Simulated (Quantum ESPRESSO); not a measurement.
# Bands by layer and vacuum level of bilayer T-CdCl2, part 2 of 4

Aim: the bands that angle-resolved photoemission would see on bilayer T-CdCl2, and the vacuum level. Spin–orbit coupling is left out of the bands unless a step names it.

Quantum ESPRESSO 7.5; DFT, PBEsol, plane waves, ultrasoft GBRV pseudopotentials, scalar-relativistic.

So far, gap on the k-mesh (eV): step 2 (the crystal that the slab is cut from) 3.25.

## Step 3: Relaxation

System of this step: CdCl2. The cell holds 6 atoms: 4 Cl and 2 Cd. Its edges and angles: a = 3.850 Å, b = 3.850 Å, c = 23.730 Å, α = 90.0°, β = 90.0°, γ = 120.0°. It derives from CdCl2. How the cell was made: sheets cut from a layered crystal; 2 sheets. Regions: L1, 1 atom (1 Cl); L2, 1 atom (1 Cd); L3, 1 atom (1 Cl); rest, 3 atoms (2 Cl and 1 Cd). Vacuum lies along c.

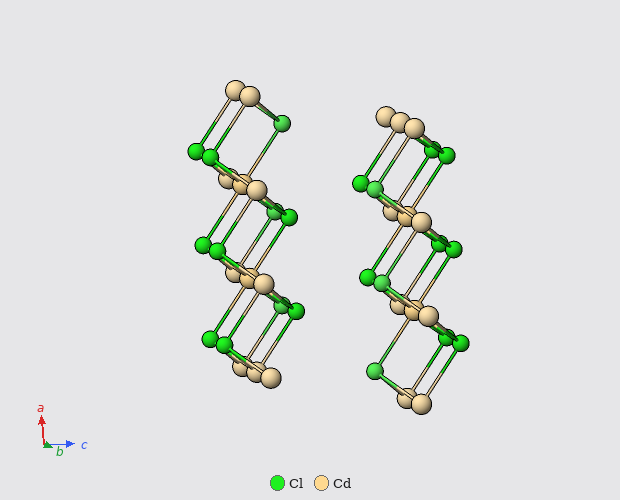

The cell of this step (chlorine green, cadmium orange). 2×1×1 cells are drawn. Some periodic images of atoms are drawn too.

Levels and vacuum steps follow bond lengths, so the atoms are relaxed first. A dispersion term is on, which sets the spacing of the sheets.

The input, relax.in:

```
&control
  calculation = 'relax'
  prefix = 'pes'
  outdir = './tmp'
  pseudo_dir = './pp'
  tprnfor = .true.
  nstep = 45
  forc_conv_thr = 0.00117
/
&system
  ibrav = 0
  nat = 6
  ntyp = 2
  ecutwfc = 40.0
  ecutrho = 200.0
  occupations = 'smearing'
  nbnd = 34
  smearing = 'fd'
  degauss = 0.00147
  vdw_corr = 'dft-d3'
  dftd3_version = 4
/
&electrons
  conv_thr = 3.6e-08
  mixing_beta = 0.3
  electron_maxstep = 120
  mixing_mode = 'local-TF'
/
&ions
/
ATOMIC_SPECIES
Cl 35.4500 cl_pbesol_v1.4.uspp.F.UPF
Cd 112.4140 cd_pbesol_v1.uspp.F.UPF
CELL_PARAMETERS angstrom
 3.850000000 0.000000000 0.000000000
 -1.925000000 3.334197805 0.000000000
 0.000000000 0.000000000 23.730000000
ATOMIC_POSITIONS crystal
Cl 0.000000000 0.000000000 0.683944374
Cd 0.333333333 0.666666667 0.622629583
Cl 0.666666667 0.333333333 0.561314791
Cl 0.333333333 0.666666667 0.438685209
Cd 0.666666667 0.333333333 0.377370417
Cl 0.000000000 0.000000000 0.316055626
K_POINTS automatic
6 6 1 0 0 0
```

Started as:

```
$ OMP_NUM_THREADS=1 mpirun -n 4 pw.x -nk 4 -in relax.in > relax.out
```

Log:

```text
[banner, memory and clock lines left out]
Program PWSCF v.7.5 starts

          URL

     Message from routine setup:
     using ibrav=0 with symmetry is DISCOURAGED, use correct ibrav instead

     G-vector sticks info

     bravais-lattice index     =            0
     lattice parameter (alat)  =       7.2754  a.u.
     unit-cell volume          =    2055.6370 (a.u.)^3
     number of atoms/cell      =            6
     number of atomic types    =            2
     number of electrons       =        52.00
     number of Kohn-Sham states=           34
     kinetic-energy cutoff     =      40.0000  Ry
     charge density cutoff     =     200.0000  Ry
     scf convergence threshold =      3.6E-08
     mixing beta               =       0.3000
     number of iterations used =            8  local-TF  mixing
     energy convergence thresh.=      1.0E-04
     force convergence thresh. =      1.2E-03
     Exchange-correlation= SLA  PW   PSX  PSC
                           (   1   4  10   8   0   0   0)
     nstep                     =           45

     celldm(1)=   7.275446  celldm(2)=   0.000000  celldm(3)=   0.000000
     celldm(4)=   0.000000  celldm(5)=   0.000000  celldm(6)=   0.000000

     crystal axes: (cart. coord. in units of alat)
               a(1) = (   1.000000   0.000000   0.000000 )
               a(2) = (  -0.500000   0.866025   0.000000 )
               a(3) = (   0.000000   0.000000   6.163636 )

     reciprocal axes: (cart. coord. in units 2 pi/alat)
               b(1) = (  1.000000  0.577350 -0.000000 )
               b(2) = (  0.000000  1.154701  0.000000 )
               b(3) = (  0.000000 -0.000000  0.162242 )

     PseudoPot. # 1 for Cl read from file:
     ./pp/cl_pbesol_v1.4.uspp.F.UPF
     Pseudo is Ultrasoft + core correction, Zval =  7.0
     Generated by new atomic code, or converted to UPF format
     Using radial grid of  909 points,  6 beta functions with:
                l(1) =   0
                l(2) =   0
                l(3) =   1
                l(4) =   1
                l(5) =   2
                l(6) =   2
     Q(r) pseudized with  8 coefficients,  rinner =    1.300   1.300   1.300
                                                       1.300   1.300

     PseudoPot. # 2 for Cd read from file:
     ./pp/cd_pbesol_v1.uspp.F.UPF
     Pseudo is Ultrasoft + core correction, Zval = 12.0
     Generated by new atomic code, or converted to UPF format
     Using radial grid of  889 points,  6 beta functions with:
                l(1) =   0
                l(2) =   0
                l(3) =   1
                l(4) =   1
                l(5) =   2
                l(6) =   2
     Q(r) pseudized with  6 coefficients,  rinner =    1.000   1.000   1.000
                                                       1.000   1.000

     atomic species   valence    mass     pseudopotential
     Cl                7.00    35.45000     Cl( 1.00)
     Cd               12.00   112.41400     Cd( 1.00)

     12 Sym. Ops., with inversion, found

   Cartesian axes

     site n.     atom                  positions (alat units)
         1        Cl     tau(   1) = (   0.0000000   0.0000000   4.2155844  )
         2        Cd     tau(   2) = (  -0.0000000   0.5773503   3.8376623  )
         3        Cl     tau(   3) = (   0.5000000   0.2886751   3.4597403  )
         4        Cl     tau(   4) = (  -0.0000000   0.5773503   2.7038961  )
         5        Cd     tau(   5) = (   0.5000000   0.2886751   2.3259740  )
         6        Cl     tau(   6) = (   0.0000000   0.0000000   1.9480519  )

     DFT-D3 Dispersion Correction (3-body terms):
       Reference C6 values for interpolation:

         atom   Coordination number   C6
         Cl         0.000           184.69
         Cl         0.997           180.80
         Cd         0.000           936.38
         Cd         1.954           526.90

       Values used:

         atom   Coordination number  R0_AB[au]  C6      C8
         Cl         2.672            2.933    180.80   7543.49
         Cd         5.718            3.271    526.90  49267.81
         Cl         2.716            2.933    180.80   7543.49
         Cl         2.716            2.933    180.80   7543.49
         Cd         5.718            3.271    526.90  49267.81
         Cl         2.672            2.933    180.80   7543.49

         Molecular C6 ( Ry / a.u.^6 ) =      9872.83

     number of k points=     7  Fermi-Dirac smearing, width (Ry)=  0.0015
                       cart. coord. in units 2pi/alat
        k(    1) = (   0.0000000   0.0000000   0.0000000), wk =   0.0555556
        k(    2) = (   0.0000000   0.1924501   0.0000000), wk =   0.3333333
        k(    3) = (   0.0000000   0.3849002   0.0000000), wk =   0.3333333
        k(    4) = (   0.0000000  -0.5773503   0.0000000), wk =   0.1666667
        k(    5) = (   0.1666667   0.2886751   0.0000000), wk =   0.3333333
        k(    6) = (   0.1666667   0.4811252   0.0000000), wk =   0.6666667
        k(    7) = (   0.3333333   0.5773503   0.0000000), wk =   0.1111111

     Dense  grid:    98349 G-vectors     FFT dimensions: (  36,  36, 216)

     Smooth grid:    70423 G-vectors     FFT dimensions: (  30,  30, 192)

     Check: negative core charge=   -0.000001

     Initial potential from superposition of free atoms

     starting charge      50.9999, renormalised to      52.0000

     negative rho (up, down):  1.103E-01 0.000E+00
     Starting wfcs are   34 randomized atomic wfcs

     per-process dynamical memory:    91.2 Mb

     Self-consistent Calculation

     iteration #  1     ecut=    40.00 Ry     beta= 0.30
     Davidson diagonalization with overlap
     ethr =  1.00E-02,  avg # of iterations =  4.3

     Threshold (ethr) on eigenvalues was too large:
     Diagonalizing with lowered threshold

     Davidson diagonalization with overlap
     ethr =  1.48E-04,  avg # of iterations =  8.0

     negative rho (up, down):  1.096E-01 0.000E+00

     total energy              =    -362.33896989 Ry
     estimated scf accuracy    <       0.07804395 Ry

     iteration #  2     ecut=    40.00 Ry     beta= 0.30
     Davidson diagonalization with overlap
     ethr =  1.50E-04,  avg # of iterations =  1.0

     negative rho (up, down):  1.077E-01 0.000E+00

     total energy              =    -362.31796922 Ry
     estimated scf accuracy    <       0.04953570 Ry

     iteration #  3     ecut=    40.00 Ry     beta= 0.30
     Davidson diagonalization with overlap
     ethr =  9.53E-05,  avg # of iterations =  2.0

     negative rho (up, down):  1.079E-01 0.000E+00

     total energy              =    -362.32536473 Ry
[...]
7.0092   7.0092

     the Fermi energy is    -1.6759 ev

!    total energy              =    -362.32671535 Ry
[...]
smearing contrib. (-TS)   =       0.00000000 Ry
     internal energy E=F+TS    =    -362.32671535 Ry

     The total energy is F=E-TS. E is the sum of the following terms:
     one-electron contribution =   -1753.75588123 Ry
     hartree contribution      =     899.30837630 Ry
     xc contribution           =    -115.55398718 Ry
     ewald contribution        =     607.74343369 Ry
     DFT-D3 Dispersion         =      -0.06865693 Ry

     convergence has been achieved in  11 iterations

[...]
Forces acting on atoms (cartesian axes, Ry/au):

[...]
atom    5 type  2   force =     0.00000000    0.00000000    0.00021308
     atom    6 type  1   force =     0.00000000    0.00000000    0.00306151

     Total force =     0.004846     Total SCF correction =     0.000185
     Energy error            =      3.9E-04 Ry
     Gradient error          =      3.1E-03 Ry/Bohr

     number of scf cycles    =   5
     number of bfgs steps    =   4

     energy             old  =    -362.3263243249 Ry
     energy             new  =    -362.3267153500 Ry

     CASE: energy            _new < energy            _old

     new trust radius        =       0.0204495931 bohr
     new conv_thr            =       0.0000000009 Ry

ATOMIC_POSITIONS (crystal)
[...]
Cd               0.6666666670        0.3333333330        0.3776518057
Cl              -0.0000000000        0.0000000000        0.3179417775

     XML data file
     NEW-OLD atomic charge density approx. for the potential

     Check: negative core charge=   -0.000001

[...]
per-process dynamical memory:    96.3 Mb

     Self-consistent Calculation

[...]
Threshold (ethr) on eigenvalues was too large:
     Diagonalizing with lowered threshold

[...]
total energy              =    -362.32680564 Ry
[...]
iteration #  4     ecut=    40.00 Ry     beta= 0.30
     Davidson diagonalization with overlap
     ethr =  1.64E-09,  avg # of iterations =  2.6

[...]
total energy              =    -362.32680571 Ry
     estimated scf accuracy    <       0.00000038 Ry

     iteration #  5     ecut=    40.00 Ry     beta= 0.30
     Davidson diagonalization with overlap
     ethr =  7.27E-10,  avg # of iterations =  1.7

     negative rho (up, down):  1.057E-01 0.000E+00

     total energy              =    -362.32680572 Ry
     estimated scf accuracy    <       0.00000019 Ry

     iteration #  6     ecut=    40.00 Ry     beta= 0.30
     Davidson diagonalization with overlap
     ethr =  3.57E-10,  avg # of iterations =  1.0

     negative rho (up, down):  1.057E-01 0.000E+00

     total energy              =    -362.32680566 Ry
     estimated scf accuracy    <       0.00000013 Ry

     iteration #  7     ecut=    40.00 Ry     beta= 0.30
     Davidson diagonalization with overlap
     ethr =  2.52E-10,  avg # of iterations =  1.6

     negative rho (up, down):  1.057E-01 0.000E+00

     total energy              =    -362.32680566 Ry
     estimated scf accuracy    <       0.00000004 Ry

     iteration #  8     ecut=    40.00 Ry     beta= 0.30
     Davidson diagonalization with overlap
     ethr =  6.88E-11,  avg # of iterations =  1.6

     negative rho (up, down):  1.057E-01 0.000E+00

     total energy              =    -362.32680562 Ry
     estimated scf accuracy    <       0.00000002 Ry

     iteration #  9     ecut=    40.00 Ry     beta= 0.30
     Davidson diagonalization with overlap
     ethr =  4.25E-11,  avg # of iterations =  2.0

     negative rho (up, down):  1.057E-01 0.000E+00

     total energy              =    -362.32680562 Ry
     estimated scf accuracy    <          2.1E-09 Ry

     iteration # 10     ecut=    40.00 Ry     beta= 0.30
     Davidson diagonalization with overlap
     ethr =  4.12E-12,  avg # of iterations =  4.1

     negative rho (up, down):  1.057E-01 0.000E+00

     total energy              =    -362.32680561 Ry
     estimated scf accuracy    <          1.1E-09 Ry

     iteration # 11     ecut=    40.00 Ry     beta= 0.30
     Davidson diagonalization with overlap
     ethr =  2.18E-12,  avg # of iterations =  2.0

     negative rho (up, down):  1.057E-01 0.000E+00

     End of self-consistent calculation

          k = 0.0000 0.0000 0.0000 (  8833 PWs)   bands (ev):

[...]
5.8144   6.3851

          k = 0.0000 0.1925 0.0000 (  8795 PWs)   bands (ev):

[...]
5.5303   5.9833

          k = 0.0000 0.3849 0.0000 (  8755 PWs)   bands (ev):

[...]
6.4460   6.6627

          k = 0.0000-0.5774 0.0000 (  8792 PWs)   bands (ev):

[...]
6.8695   7.0109

          k = 0.1667 0.2887 0.0000 (  8787 PWs)   bands (ev):

[...]
5.9616   6.1779

          k = 0.1667 0.4811 0.0000 (  8781 PWs)   bands (ev):

   -15.7772 -15.7326 -15.6553 -15.6414  -8.8976  -8.8906  -8.8038  -8.7998
    -8.6289  -8.6101  -8.5550  -8.5468  -8.4922  -8.4848  -5.9928  -5.8707
    -5.1299  -4.9802  -4.4638  -4.4113  -4.0337  -3.8319  -3.0830  -2.9045
    -2.8541  -2.6646   2.4433   2.6063   4.8573   5.2354   6.1204   6.4184
     6.6116   6.9878

          k = 0.3333 0.5774 0.0000 (  8757 PWs)   bands (ev):

   -15.6946 -15.6946 -15.6401 -15.6401  -8.7745  -8.7633  -8.7606  -8.7606
    -8.5885  -8.5885  -8.5876  -8.5874  -8.5466  -8.5466  -5.9985  -5.9985
    -4.8424  -4.7828  -4.7828  -4.6880  -4.3903  -4.3903  -2.9907  -2.9206
    -2.9206  -2.8351   2.7603   2.7603   5.6864   5.8697   5.8697   6.1339
     7.0115   7.0115

     the Fermi energy is    -1.6808 ev

!    total energy              =    -362.32680561 Ry
     estimated scf accuracy    <          3.7E-10 Ry
     smearing contrib. (-TS)   =       0.00000000 Ry
     internal energy E=F+TS    =    -362.32680561 Ry

     The total energy is F=E-TS. E is the sum of the following terms:
     one-electron contribution =   -1757.61871732 Ry
     hartree contribution      =     901.24358722 Ry
     xc contribution           =    -115.56758631 Ry
     ewald contribution        =     609.68461175 Ry
     DFT-D3 Dispersion         =      -0.06870095 Ry

     convergence has been achieved in  11 iterations

     negative rho (up, down):  1.057E-01 0.000E+00

     Forces acting on atoms (cartesian axes, Ry/au):

     atom    1 type  1   force =    -0.00000000   -0.00000000   -0.00083772
     atom    2 type  2   force =     0.00000000    0.00000000   -0.00016194
     atom    3 type  1   force =    -0.00000000   -0.00000000   -0.00098939
     atom    4 type  1   force =    -0.00000000   -0.00000000    0.00098939
     atom    5 type  2   force =     0.00000000    0.00000000    0.00016194
     atom    6 type  1   force =     0.00000000    0.00000000    0.00083772

     Total force =     0.001848     Total SCF correction =     0.000090
     Energy error            =      9.0E-05 Ry
     Gradient error          =      9.9E-04 Ry/Bohr

     bfgs converged in   6 scf cycles and   5 bfgs steps
     (criteria: energy <  1.0E-04 Ry, force <  1.2E-03 Ry/Bohr)

     End of BFGS Geometry Optimization

     Final energy             =    -362.3268056088 Ry

     File ./tmp/pes.bfgs deleted, as requested
Begin final coordinates

ATOMIC_POSITIONS (crystal)
Cl               0.0000000000        0.0000000000        0.6820582225
Cd               0.3333333330        0.6666666670        0.6223481943
Cl               0.6666666670        0.3333333330        0.5631007604
Cl               0.3333333330        0.6666666670        0.4368992396
Cd               0.6666666670        0.3333333330        0.3776518057
Cl              -0.0000000000        0.0000000000        0.3179417775
End final coordinates

     XML data file, charge density, pseudopotentials, collected wavefunctions

                                        0.00s GPU  (     523 calls)
```

Wall time 66 s (4 MPI ranks of AMD EPYC 9R45, shared host); 4.4 min of CPU time.

Step by step:

```csv
step,energy less that of the first step (eV),largest force (eV/Å)
1,0.0000,0.2689
2,-0.0053,0.2313
3,-0.0105,0.1967
4,-0.0165,0.1499
5,-0.0219,0.0787
6,-0.0231,0.0254
```

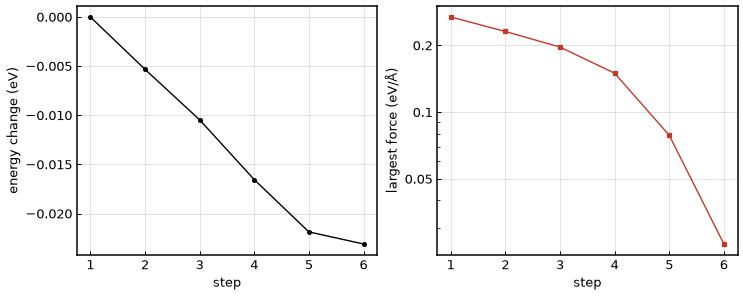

Energy and largest force along the relaxation.

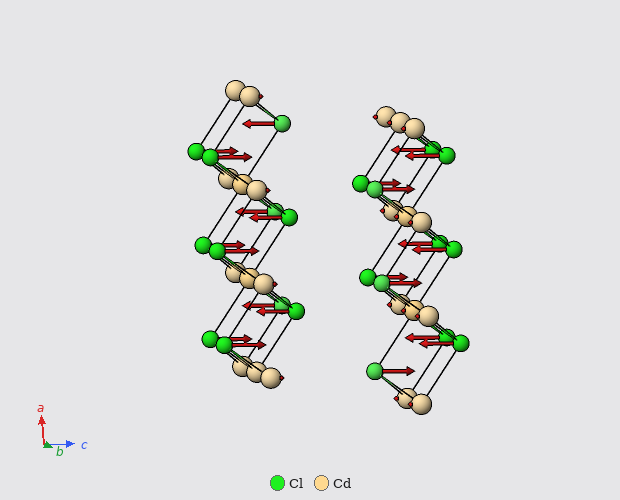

Displacements in the relaxation, exaggerated; the longest in the cell stands for 0.04 Å. 2×1×1 cells are drawn. Some periodic images of atoms are drawn too.

The atoms that moved most (Å):

```csv
atom,dx,dy,dz,length
Cl6,0.000,0.000,0.045,0.045
Cl1,0.000,0.000,-0.045,0.045
Cl4,0.000,0.000,-0.042,0.042
Cl3,0.000,0.000,0.042,0.042
Cd2,0.000,0.000,-0.007,0.007
Cd5,0.000,0.000,0.007,0.007
```

Final coordinates:

```cif
data_structure
_symmetry_space_group_name_H-M 'P 1'
_symmetry_Int_Tables_number 1
_cell_length_a 3.8500
_cell_length_b 3.8500
_cell_length_c 23.7300
_cell_angle_alpha 90.000
_cell_angle_beta 90.000
_cell_angle_gamma 120.000
_cell_volume 304.61
loop_
_atom_site_label
_atom_site_type_symbol
_atom_site_fract_x
_atom_site_fract_y
_atom_site_fract_z
_atom_site_occupancy
Cl1 Cl 0.00000 0.00000 0.68206 1
Cd2 Cd 0.33333 0.66667 0.62235 1
Cl3 Cl 0.66667 0.33333 0.56310 1
Cl4 Cl 0.33333 0.66667 0.43690 1
Cd5 Cd 0.66667 0.33333 0.37765 1
Cl6 Cl 0.00000 0.00000 0.31794 1
```

This step gave:

```
free energy       : -4929.7073 eV
Fermi energy      : -1.681 eV
gap on the k-mesh : 3.718 eV
```

The relaxation ends 3.8 meV an atom lower, with a largest force of 0.025 eV/Å.

[end of part 2 of 4]

[Logs are printed without paths, hosts, clocks, repeated set-up lines and the standing remarks that a program may print on its own settings, such as how far it seeks lower states.]

[Hosts, paths, dates, database ids (printed as entryN), source tags and the programs' standing remarks are cut or masked in the printed files.]

[Maps of the electrostatic potential energy from the unnamed code leave out the sawtooth potential of an applied field or a dipole correction, so their vacuum need not be flat; work functions include it.]
